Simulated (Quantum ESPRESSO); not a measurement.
# How biaxial strain moves the moments of Co3Sn2S2

Wanted: the trend of the moments of Co3Sn2S2 with biaxial strain.

Method: PBE; plane waves with GBRV 1.5 PBE potentials, no spin-orbit coupling, in Quantum ESPRESSO 7.5.

## Step 1: The structure

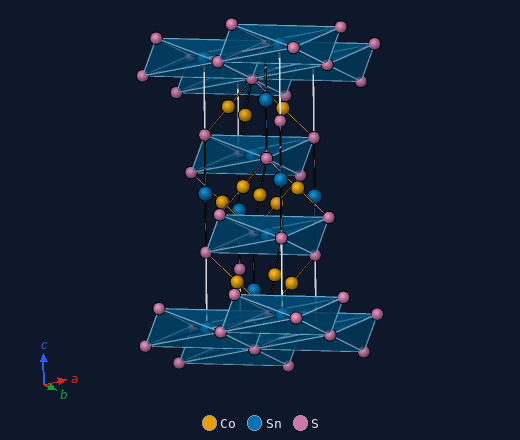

The starting structure, seen slightly off an axis (cobalt orange, tin blue, sulfur pink). This picture shows the conventional cell, with its axes. Some periodic images of atoms are drawn too.

The cell comes from the Crystallography Open Database.

## Step 2: Biaxial 0.96, ferro +++

Lengths in the Cartesian xy plane scale by the factor; z is kept. Atoms keep their fractional places. Seeded atoms are those given a starting moment.

The input, pw.in:

```
&CONTROL
  calculation = 'scf'
  prefix = 'pwscf'
  outdir = './tmp'
  pseudo_dir = './pseudo'
  disk_io = 'nowf'
  tprnfor = .true.
  tstress = .true.
/
&SYSTEM
  ibrav = 0
  nat = 7
  ntyp = 3
  ecutwfc = 40
  ecutrho = 280
  nbnd = 61
  occupations = 'smearing'
  smearing = 'fd'
  degauss = 0.00367493
  nspin = 2
  starting_magnetization(1) = 0.1176
  starting_magnetization(2) = 0
  starting_magnetization(3) = 0
/
&ELECTRONS
  conv_thr = 1.4d-08
  electron_maxstep = 150
  mixing_beta = 0.3
/
ATOMIC_SPECIES
Co     58.9332 co_pbe_v1.2.uspp.F.UPF
Sn    118.7100 sn_pbe_v1.4.uspp.F.UPF
S      32.0600 s_pbe_v1.4.uspp.F.UPF
CELL_PARAMETERS angstrom
   2.5715472000    1.4846834681    4.3758000000
  -2.5715472000    1.4846834681    4.3758000000
   0.0000000000   -2.9693669364    4.3758000000
ATOMIC_POSITIONS crystal
Co      0.0000000000    0.0000000000    0.5000000000
Co      0.5000000000    0.0000000000    0.0000000000
Co      0.0000000000    0.5000000000    0.0000000000
Sn      0.5000000000    0.5000000000    0.5000000000
Sn      0.0000000000    0.0000000000    0.0000000000
S       0.2830000000    0.2830000000    0.2830000000
S       0.7170000000    0.7170000000    0.7170000000
K_POINTS automatic
6 6 6 0 0 0
```

The run is started by

```console
$ OMP_NUM_THREADS=1 mpirun -n 4 pw.x -nk 4 -in pw.in > pw.out
```

Log:

```text
Program PWSCF v.7.5 starts

     Message from routine setup:
     using ibrav=0 with symmetry is DISCOURAGED, use correct ibrav instead

     K-points division:     npool     =       4
     Subspace diagonalization in iterative solution of the eigenvalue problem:

     bravais-lattice index     =            0
     lattice parameter (alat)  =       9.9932  a.u.
     unit-cell volume          =     676.4469 (a.u.)^3
     number of atoms/cell      =            7
     number of atomic types    =            3
     number of electrons       =        91.00
     number of Kohn-Sham states=           61
     kinetic-energy cutoff     =      40.0000  Ry
     charge density cutoff     =     280.0000  Ry
     scf convergence threshold =      1.4E-08
     mixing beta               =       0.3000
     number of iterations used =            8  plain     mixing
     Exchange-correlation=  SLA  PW   PBX  PBC
                           (   1   4   3   4   0   0   0)

     celldm(1)=   9.993197  celldm(2)=   0.000000  celldm(3)=   0.000000
     celldm(4)=   0.000000  celldm(5)=   0.000000  celldm(6)=   0.000000

     crystal axes: (cart. coord. in units of alat)
               a(1) = (   0.486283   0.280756   0.827469 )
               a(2) = (  -0.486283   0.280756   0.827469 )
               a(3) = (   0.000000  -0.561511   0.827469 )

     reciprocal axes: (cart. coord. in units 2 pi/alat)
               b(1) = (  1.028208  0.593636  0.402835 )
               b(2) = ( -1.028208  0.593636  0.402835 )
               b(3) = ( -0.000000 -1.187273  0.402835 )

     PseudoPot. # 1 for Co read from file:
     co_pbe_v1.2.uspp.F.UPF
     Pseudo is Ultrasoft + core correction, Zval = 17.0

     PseudoPot. # 2 for Sn read from file:
     sn_pbe_v1.4.uspp.F.UPF
     Pseudo is Ultrasoft + core correction, Zval = 14.0

     PseudoPot. # 3 for S  read from file:
     s_pbe_v1.4.uspp.F.UPF
     Pseudo is Ultrasoft + core correction, Zval =  6.0

     atomic species   valence    mass     pseudopotential
     Co               17.00    58.93320     Co( 1.00)
     Sn               14.00   118.71000     Sn( 1.00)
     S                 6.00    32.06000     S ( 1.00)

     Starting magnetic structure
     atomic species   magnetization
     Co              0.118
     Sn              0.000
     S               0.000

     12 Sym. Ops., with inversion, found

   Cartesian axes

     site n.     atom                  positions (alat units)
         1        Co     tau(   1) = (   0.0000000  -0.2807555   0.4137346  )
         2        Co     tau(   2) = (   0.2431414   0.1403778   0.4137346  )
         3        Co     tau(   3) = (  -0.2431414   0.1403778   0.4137346  )
         4        Sn     tau(   4) = (   0.0000000  -0.0000000   1.2412039  )
         5        Sn     tau(   5) = (   0.0000000   0.0000000   0.0000000  )
         6        S      tau(   6) = (   0.0000000  -0.0000000   0.7025214  )
         7        S      tau(   7) = (  -0.0000000  -0.0000000   1.7798864  )

     number of k points=    32  Fermi-Dirac smearing, width (Ry)=  0.0037
                       cart. coord. in units 2pi/alat
        k(    1) = (   0.0000000   0.0000000   0.0000000), wk =   0.0046296
        k(    2) = (  -0.0000000  -0.1978788   0.0671391), wk =   0.0277778
        k(    3) = (  -0.0000000  -0.3957576   0.1342782), wk =   0.0277778
        k(    4) = (   0.0000000   0.5936363  -0.2014173), wk =   0.0138889
        k(    5) = (  -0.1713680  -0.0989394   0.1342782), wk =   0.0277778
        [... 27 further k-points ...]

     Dense  grid:    53499 G-vectors     FFT dimensions: (  54,  54,  54)

     Smooth grid:    23109 G-vectors     FFT dimensions: (  45,  45,  45)

     Check: negative core charge=   -0.000020
     Generating pointlists ...
     new r_m :   0.1661 (alat units)  1.6603 (a.u.) for type    1
     new r_m :   0.2006 (alat units)  2.0046 (a.u.) for type    2
     new r_m :   0.1661 (alat units)  1.6603 (a.u.) for type    3

     Initial potential from superposition of free atoms

     starting charge      85.9998, renormalised to      91.0000
     Starting wfcs are   65 randomized atomic wfcs

     Self-consistent Calculation

     iteration #  1     ecut=    40.00 Ry     beta= 0.30
     Davidson diagonalization with overlap
     ethr =  1.00E-02,  avg # of iterations =  7.5

     total energy              =   -1242.33537447 Ry
     estimated scf accuracy    <      56.57202952 Ry

     total magnetization       =     3.03 Bohr mag/cell
     absolute magnetization    =     3.23 Bohr mag/cell

     iteration #  2     ecut=    40.00 Ry     beta= 0.30
     Davidson diagonalization with overlap
     ethr =  1.00E-02,  avg # of iterations =  3.0

     total energy              =   -1259.81802534 Ry
     estimated scf accuracy    <      53.56602798 Ry

     total magnetization       =     0.44 Bohr mag/cell
     absolute magnetization    =     0.46 Bohr mag/cell

     [... further iterations left out ...]

     iteration # 16     ecut=    40.00 Ry     beta= 0.30
     Davidson diagonalization with overlap
     ethr =  8.52E-11,  avg # of iterations =  3.4

     total energy              =   -1262.27611042 Ry
     estimated scf accuracy    <       0.00000002 Ry

     total magnetization       =     0.79 Bohr mag/cell
     absolute magnetization    =     0.98 Bohr mag/cell

     iteration # 17     ecut=    40.00 Ry     beta= 0.30
     Davidson diagonalization with overlap
     ethr =  2.62E-11,  avg # of iterations =  2.1

     Magnetic moment per site  (integrated on atomic sphere of radius R)
     atom   1 (R=0.166)  charge= 14.8950  magn=  0.2678
     atom   2 (R=0.166)  charge= 14.8950  magn=  0.2678
     atom   3 (R=0.166)  charge= 14.8950  magn=  0.2678
     atom   4 (R=0.201)  charge= 11.1837  magn= -0.0030
     atom   5 (R=0.201)  charge= 11.1286  magn= -0.0044
     atom   6 (R=0.166)  charge=  3.3643  magn=  0.0086
     atom   7 (R=0.166)  charge=  3.3643  magn=  0.0086

     End of self-consistent calculation

     [... lines left out ...]
     the Fermi energy is    15.7315 ev

!    total energy              =   -1262.27611043 Ry
     estimated scf accuracy    <          7.3E-09 Ry
     smearing contrib. (-TS)   =      -0.00214171 Ry
     internal energy E=F+TS    =   -1262.27396872 Ry

     The total energy is F=E-TS. E is the sum of the following terms:
     one-electron contribution =    -767.86030962 Ry
     hartree contribution      =     446.59134189 Ry
     xc contribution           =    -201.81441479 Ry
     ewald contribution        =    -739.19058621 Ry

     total magnetization       =     0.79 Bohr mag/cell
     absolute magnetization    =     0.98 Bohr mag/cell

     convergence has been achieved in  17 iterations

     Forces acting on atoms (cartesian axes, Ry/au):

     atom    1 type  1   force =     0.00000000    0.00000000   -0.00000000
     atom    2 type  1   force =    -0.00000000    0.00000000    0.00000000
     atom    3 type  1   force =    -0.00000000   -0.00000000    0.00000000
     atom    4 type  2   force =    -0.00000000    0.00000000    0.00000000
     atom    5 type  2   force =     0.00000000   -0.00000000   -0.00000000
     atom    6 type  3   force =     0.00000000   -0.00000000    0.01502119
     atom    7 type  3   force =     0.00000000    0.00000000   -0.01502119

     Total force =     0.021243     Total SCF correction =     0.000047

     Computing stress (Cartesian axis) and pressure

          total   stress  (Ry/bohr**3)                   (kbar)     P=      131.83
   0.00104941   0.00000000   0.00000000          154.37        0.00        0.00
   0.00000000   0.00104941   0.00000000            0.00      154.37        0.00
   0.00000000   0.00000000   0.00058969            0.00        0.00       86.75

=------------------------------------------------------------------------------=
   JOB DONE.
=------------------------------------------------------------------------------=
```

It took 3.6 min on 4 MPI ranks of Intel Xeon at 2.70GHz, shared host; peak memory 0.69 GiB.

Spin moment in the atom's sphere by atom:

```csv
atom,spin moment in the atom's sphere (μB)
Co1,0.268
Co2,0.268
Co3,0.268
Sn4,-0.003
Sn5,-0.004
S6,0.009
S7,0.009
```

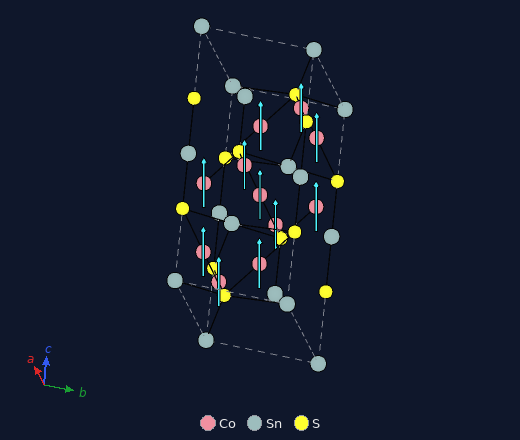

Spin moment in the atom's sphere as arrows, the longest 0.268 μB. Up and down stand for the sign. Arrows give size and sign along the axis of quantisation, drawn up and down the page. Bonds to atoms that aren't drawn are left out. Some periodic images of atoms are drawn too.

Read from the output:

- smearing term TS: 0.02914 eV
- pressure: 13.18 GPa
- magnetization: 0.785 μB
- absolute magnetization: 0.978 μB
- final state: ferromagnetic

## Step 3: Biaxial 0.96, ferri ++-

pw.in: that of step 2 with these lines changed.

```diff
@@ -12,6 +12,6 @@
   nat = 7
-  ntyp = 3
+  ntyp = 4
   ecutwfc = 40
   ecutrho = 280
-  nbnd = 61
+  nbnd = 59
   occupations = 'smearing'
@@ -21,4 +21,5 @@
   starting_magnetization(1) = 0.1176
-  starting_magnetization(2) = 0
+  starting_magnetization(2) = -0.1176
   starting_magnetization(3) = 0
+  starting_magnetization(4) = 0
 /
@@ -30,3 +31,4 @@
 ATOMIC_SPECIES
-Co     58.9332 co_pbe_v1.2.uspp.F.UPF
+Co1    58.9332 co_pbe_v1.2.uspp.F.UPF
+Co2    58.9332 co_pbe_v1.2.uspp.F.UPF
 Sn    118.7100 sn_pbe_v1.4.uspp.F.UPF
@@ -38,5 +40,5 @@
 ATOMIC_POSITIONS crystal
-Co      0.0000000000    0.0000000000    0.5000000000
-Co      0.5000000000    0.0000000000    0.0000000000
-Co      0.0000000000    0.5000000000    0.0000000000
+Co1     0.0000000000    0.0000000000    0.5000000000
+Co1     0.5000000000    0.0000000000    0.0000000000
+Co2     0.0000000000    0.5000000000    0.0000000000
 Sn      0.5000000000    0.5000000000    0.5000000000
```

Log:

```text
     [... lines left out ...]
Program PWSCF v.7.5 starts
     [... lines left out ...]
     number of atoms/cell      =            7
     [... lines left out ...]
     number of electrons       =        91.00
     number of Kohn-Sham states=           59
     kinetic-energy cutoff     =      40.0000  Ry
     charge density cutoff     =     280.0000  Ry
     scf convergence threshold =      1.4E-08
     [... lines left out ...]
      4 Sym. Ops., with inversion, found
     [... lines left out ...]
     number of k points=    68  Fermi-Dirac smearing, width (Ry)=  0.0037
     [... lines left out ...]
     iteration # 22     ecut=    40.00 Ry     beta= 0.30
     [... lines left out ...]
     Magnetic moment per site  (integrated on atomic sphere of radius R)
     atom   1 (R=0.166)  charge= 14.8950  magn=  0.2678
     atom   2 (R=0.166)  charge= 14.8950  magn=  0.2678
     atom   3 (R=0.166)  charge= 14.8950  magn=  0.2674
     atom   4 (R=0.201)  charge= 11.1837  magn= -0.0030
     atom   5 (R=0.201)  charge= 11.1286  magn= -0.0044
     atom   6 (R=0.166)  charge=  3.3643  magn=  0.0086
     atom   7 (R=0.166)  charge=  3.3643  magn=  0.0086
     [... lines left out ...]
     the Fermi energy is    15.7316 ev
!    total energy              =   -1262.27611043 Ry
     estimated scf accuracy    <          9.0E-09 Ry
     smearing contrib. (-TS)   =      -0.00214238 Ry
     [... lines left out ...]
     total magnetization       =     0.79 Bohr mag/cell
     absolute magnetization    =     0.98 Bohr mag/cell
     convergence has been achieved in  22 iterations
     [... lines left out ...]
     Total force =     0.021250     Total SCF correction =     0.000016
     [... lines left out ...]
          total   stress  (Ry/bohr**3)                   (kbar)     P=      131.09
     [... lines left out ...]
```

It took 8.5 min on 4 MPI ranks; peak memory 0.91 GiB.

Spin moment in the atom's sphere by atom:

| atom | spin moment in the atom's sphere (μB) |
| --- | --- |
| Co1 | 0.268 |
| Co2 | 0.268 |
| Co3 | 0.267 |
| Sn4 | -0.003 |
| Sn5 | -0.004 |
| S6 | 0.009 |
| S7 | 0.009 |

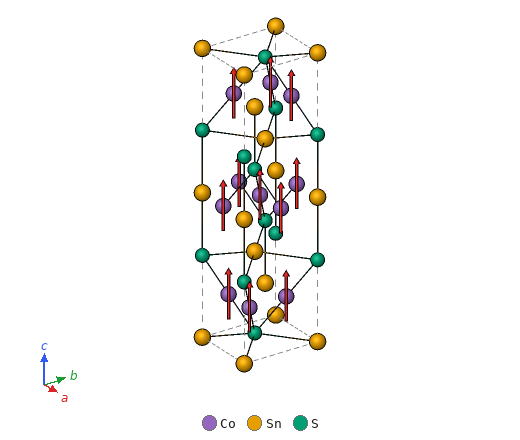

Spin moment in the atom's sphere as arrows, the longest 0.268 μB. Up and down stand for the sign. Arrows give size and sign along the axis of quantisation, drawn up and down the page. Bonds to atoms that aren't drawn are left out. Some periodic images of atoms are drawn too.

Numbers from this step:

| Item | Value |
| --- | --- |
| smearing term TS | 0.02915 eV |
| pressure | 13.11 GPa |
| magnetization | 0.785 μB |
| absolute magnetization | 0.977 μB |
| final state | ferromagnetic |

The typed signs were not kept.

## Step 4: Biaxial 0.96, no spin polarisation

The input, pw.in:

```
&CONTROL
  calculation = 'scf'
  prefix = 'pwscf'
  outdir = './tmp'
  pseudo_dir = './pseudo'
  disk_io = 'nowf'
  tprnfor = .true.
  tstress = .true.
/
&SYSTEM
  ibrav = 0
  nat = 7
  ntyp = 3
  ecutwfc = 40
  ecutrho = 280
  nbnd = 58
  occupations = 'smearing'
  smearing = 'fd'
  degauss = 0.00367493
/
&ELECTRONS
  conv_thr = 1.4d-08
  electron_maxstep = 150
  mixing_beta = 0.3
/
ATOMIC_SPECIES
Co     58.9332 co_pbe_v1.2.uspp.F.UPF
Sn    118.7100 sn_pbe_v1.4.uspp.F.UPF
S      32.0600 s_pbe_v1.4.uspp.F.UPF
CELL_PARAMETERS angstrom
   2.5715472000    1.4846834681    4.3758000000
  -2.5715472000    1.4846834681    4.3758000000
   0.0000000000   -2.9693669364    4.3758000000
ATOMIC_POSITIONS crystal
Co      0.0000000000    0.0000000000    0.5000000000
Co      0.5000000000    0.0000000000    0.0000000000
Co      0.0000000000    0.5000000000    0.0000000000
Sn      0.5000000000    0.5000000000    0.5000000000
Sn      0.0000000000    0.0000000000    0.0000000000
S       0.2830000000    0.2830000000    0.2830000000
S       0.7170000000    0.7170000000    0.7170000000
K_POINTS automatic
6 6 6 0 0 0
```

Log:

```text
     [... lines left out ...]
Program PWSCF v.7.5 starts
     [... lines left out ...]
     number of atoms/cell      =            7
     [... lines left out ...]
     number of electrons       =        91.00
     number of Kohn-Sham states=           58
     kinetic-energy cutoff     =      40.0000  Ry
     charge density cutoff     =     280.0000  Ry
     scf convergence threshold =      1.4E-08
     [... lines left out ...]
     12 Sym. Ops., with inversion, found
     [... lines left out ...]
     number of k points=    32  Fermi-Dirac smearing, width (Ry)=  0.0037
     [... lines left out ...]
     iteration # 13     ecut=    40.00 Ry     beta= 0.30
     [... lines left out ...]
     the Fermi energy is    15.7445 ev
!    total energy              =   -1262.27552193 Ry
     estimated scf accuracy    <       0.00000001 Ry
     smearing contrib. (-TS)   =      -0.00353410 Ry
     [... lines left out ...]
     convergence has been achieved in  13 iterations
     [... lines left out ...]
     Total force =     0.021600     Total SCF correction =     0.000073
     [... lines left out ...]
          total   stress  (Ry/bohr**3)                   (kbar)     P=      129.17
     [... lines left out ...]
```

Elapsed: 71 s, on 4 MPI ranks; peak memory 0.57 GiB.

Numbers from this step:

```yaml
smearing_term_ts: 0.04808 eV
pressure: 12.92 GPa
final_state: non-magnetic (no spin polarisation)
```

(Part 1 of 2 ends here.)

[Logs and program files are shortened in this print: banners, set-up blocks, solver, clock and traceback lines can be left out without a mark of their own.]

[Logs are printed without paths, hosts, clocks, repeated set-up lines and the standing remarks that a program may print on its own settings, such as how far it seeks lower states.]

[Hosts, paths, dates, database ids (printed as entryN), source tags and the programs' standing remarks are cut or masked in the printed files.]

[Where a cell is said to come from a database of computed structures, the database is the Materials Project.]
